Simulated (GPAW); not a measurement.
**A GW run on KF (Carobbiite) in GPAW, with inputs changed**

Aim: change inputs of a GW run on KF (Carobbiite) and see what moves.

Main program and level: GPAW 26.7.0; PBE and many-body steps on it, plane waves.

## Step 1: Set-up

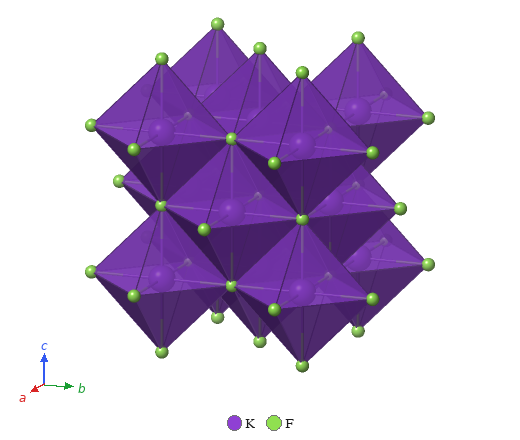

The cell as given, slightly off an axis (potassium purple, fluorine green). This picture shows the conventional cell, with its axes. Some periodic images of atoms are drawn too.

Structure file:

```cif
data_structure
_symmetry_space_group_name_H-M 'P 1'
_symmetry_Int_Tables_number 1
_cell_length_a 3.7786
_cell_length_b 3.7786
_cell_length_c 3.7786
_cell_angle_alpha 60.000
_cell_angle_beta 60.000
_cell_angle_gamma 60.000
_cell_volume 38.15
loop_
_atom_site_label
_atom_site_type_symbol
_atom_site_fract_x
_atom_site_fract_y
_atom_site_fract_z
_atom_site_occupancy
K1 K 0.00000 0.00000 0.00000 1
F2 F 0.50000 0.50000 0.50000 1
```

The cell and positions come from the Crystallography Open Database and are kept as given unless a step says otherwise.

## Step 2: Base

This step: GPAW 26.7.0; G0W0 on PBE, plane waves, PAW.

G0W0 replaces the xc potential by the self-energy, built once from these orbitals. Only a window of levels is corrected, while the sums run over the empty bands that the input names.

run.py

```python
import json
import numpy as np
from gpaw.mpi import world
from gpaw.response.g0w0 import G0W0

gw = G0W0('full.gpw',
    filename='gw',
    kpts=[0],
    bands=(6, 10),
    ecut=105,
    nbands=93,
    integrate_gamma='WS',
    ppa=True)
gw.calculate()
res = {mode: {k: v for k, v in r.items() if k != 'sigma_eskwn'}
       for mode, r in gw.all_results.items()}

if world.rank == 0:
    with open('result.json', 'w') as f:
        json.dump(res, f, default=lambda x: x.tolist())
```

Launch:

```sh
> mpirun -n 4 gpaw python run.py
```

Numbers of over 12 decimals in the logs are rounded to 6 here.

The program printed:

```text
Using integrator: PointIntegrator
FrequencyGridDescriptor(from 0.000+0.000j to 0.000+27.211j eV, 2 points)
Nonperiodic BCs:  [False False False]
Using integrator: PointIntegrator
FrequencyGridDescriptor(from 0.000+0.000j to 0.000+27.211j eV, 2 points)
Nonperiodic BCs:  [False False False]
  ___  _ _ _
 |   || | | |
 | | || | | |
 |__ ||_____|
 |___|

BZ k-points: Symmetries present (total): 48

  [... matrices ...]
216 k-points: 6 x 6 x 6 Monkhorst-Pack grid + [1/12,1/12,1/12]
16 k-points in the irreducible part of the Brillouin zone
       k-points in crystal coordinates                weights
   0:     0.00000000    0.00000000    0.00000000          1/216
   1:     0.16666667    0.16666667    0.00000000          6/216
   2:     0.16666667    0.16666667    0.16666667          8/216
   3:     0.33333333    0.16666667    0.16666667         12/216
   4:     0.33333333    0.33333333   -0.33333333         12/216
   5:     0.33333333    0.33333333    0.00000000          6/216
   6:     0.33333333    0.33333333    0.16666667         24/216
   7:     0.33333333    0.33333333    0.33333333          8/216
   8:     0.50000000    0.33333333   -0.33333333         24/216
   9:     0.50000000    0.33333333   -0.16666667         12/216
          ...
  15:     0.50000000    0.50000000    0.50000000          4/216

Distributing spins, k-points and bands (1 x 1 x 4) over 4 processes
Number of blocks: 1

Quasi particle states:
k-points (IBZ indices): [0]
Band range: (6, 10)
  [... matrices ...]
Computational parameters:
Plane wave cut-off: 105 eV
Number of bands: 93
Coulomb cutoff: None
Broadening: 0.1 eV

fxc modes: GW
Kernel: RPA
Using Godby-Needs plasmon-pole approximation:
  Fitting energy: i*E0, E0 = 1.000 Hartree
Summing all q:

Calculating screened Coulomb potential
No Coulomb truncation
FrequencyGridDescriptor(from 0.000+0.000j to 0.000+27.211j eV, 2 points)
Removing empty qpoint cache files...

Calculating chi0 body with:
    Ground state adapter containing:
    Number of spins: 1
    Number of kpoints: 216
    Number of irreducible kpoints: 16
    Number of completely occupied states: 8
    Number of partially occupied states: 8
    Occupied states memory: 1.6875 M / cpu

    Linear response parametrization:
    q_c: [1.3877787807814457e-17, 1.3877787807814457e-17, 1.3877787807814457e-17]
    Number of frequency points: 2
    Planewave cutoff: 105.0
    Number of bands: 93
    Number of planewaves: 89
    Broadening (eta): 1e-06
    comm.size: 4
    kncomm.size: 4
    blockcomm.size: 1

    Memory estimate of potentially large arrays:
        chi0_wGG: 0.241730 M / cpu
Integrating chi0 body.

Symmetries of q_c:
    Direct symmetries (Uq -> q): 48
    Indirect symmetries (TUq -> q): 0
In total 48 allowed symmetries.

  [... matrices ...]
16 groups of equivalent kpoints. 92.592593% reduction.

Integral kind: response function
Integrating chi0 head and wings.

Symmetries of q_c:
    Direct symmetries (Uq -> q): 48
    Indirect symmetries (TUq -> q): 0
In total 48 allowed symmetries.

  [... matrices ...]
16 groups of equivalent kpoints. 92.592593% reduction.

Integral kind: response function wings

Calculating chi0 body with:
    Ground state adapter containing:
    Number of spins: 1
    Number of kpoints: 216
    Number of irreducible kpoints: 16
    Number of completely occupied states: 8
    Number of partially occupied states: 8
[... the further q-points ...]

Results:
f:      Occupation numbers
eps:     KS-eigenvalues [eV]
vxc:     KS vxc [eV]
exx:     Exact exchange [eV]
sigma:   Self-energies [eV]
dsigma:  Self-energy derivatives
Z:       Renormalization factors
qp:      QP-energies [eV]

k-point 0 (0): (0.000, 0.000, 0.000)                GW
band       f     eps     vxc     exx   sigma  dsigma       Z      qp
                                                                   GW
   6   1.000  -0.351 -23.011 -30.632   4.769  -0.235   0.810  -2.662
   7   1.000  -0.351 -23.011 -30.632   4.769  -0.235   0.810  -2.662
   8   0.000   5.830  -8.812  -4.829  -2.821  -0.110   0.901   6.877
   9   0.000  10.304 -11.318  -5.387  -3.008  -0.117   0.895  12.920
```

The job ended after 1.7 min (4 MPI ranks of Intel Xeon Platinum 8375C at 2.90GHz (Ice Lake), shared host; peak memory 1.6 GiB; 6.8 min of CPU time).

This step gave:

```
G0W0 gap on the points computed              : 9.539 eV
least direct G0W0 gap on the computed points : 9.539 eV
Z at the valence top                         : 0.8100
Z at the conduction bottom                   : 0.9010
starting gap on the mesh                     : 6.182 eV
k of the valence top                         : 0, 0, 0
k of the conduction bottom                   : 0, 0, 0
```

The gap on the mesh goes from 6.18 eV to 9.54 eV, a correction of +3.36 eV.

## Step 3: Point off the mesh

run.py, as its differences from that of step 2:

```diff
@@ -7,6 +7,6 @@
     filename='gw',
-    kpts=[0],
+    kpts=[[0.137, 0.291, 0]],
     bands=(6, 10),
-    ecut=105,
-    nbands=93,
+    ecut=140,
+    nbands=143,
     integrate_gamma='WS',
```

Launch:

```sh
> mpirun -n 4 gpaw python run.py
```

The program printed:

```text

--- the script ended with ---
ValueError: Could not find k-point: [0.137, 0.291, 0]
```

It took 13 s on 4 MPI ranks; peak memory 0.59 GiB.

The run stopped with an error after 13 s.

The program's words: ValueError: Could not find k-point: [0.137, 0.291, 0]

The fault put into this input: point off the mesh.

## Step 4: The runs together

Times are wall times on 4 MPI ranks of Intel Xeon Platinum 8375C at 2.90GHz (Ice Lake), shared host, good to a factor of about two.

```
 run   mesh  bands  screening cutoff (eV)  DFT gap (eV)  gap on the mesh (eV)  direct (eV)     time
base  6×6×6     93                    105         6.182                 9.539        9.539  1.7 min
```

## Step 5: Results

| Item | Value |
| --- | --- |
| base | 9.539 eV |
| known limits | not at the basis limit |

**Reading.** Bands and cutoff are finite, so the gap is not at the basis limit. The miss can reach some tenths of an eV and take either sign; the mesh is an error of its own. These stock PAW sets were not made for GW. In the G0W0 run levels were corrected at 1 k point alone, so a gap called «on the mesh» is the least over those, and an edge elsewhere would be missed.

[Paths, hosts, dates, memory and timing lines, banners, echoed tables and standing remarks are left out of the program output.]

[Logs are printed without paths, hosts, clocks, repeated set-up lines and the standing remarks that a program may print on its own settings, such as how far it seeks lower states.]

[Runs of the session that timed out or met a known fault of the program may be left out.]

[Hosts, paths, dates, database ids (printed as entryN), source tags and the programs' standing remarks are cut or masked in the printed files.]
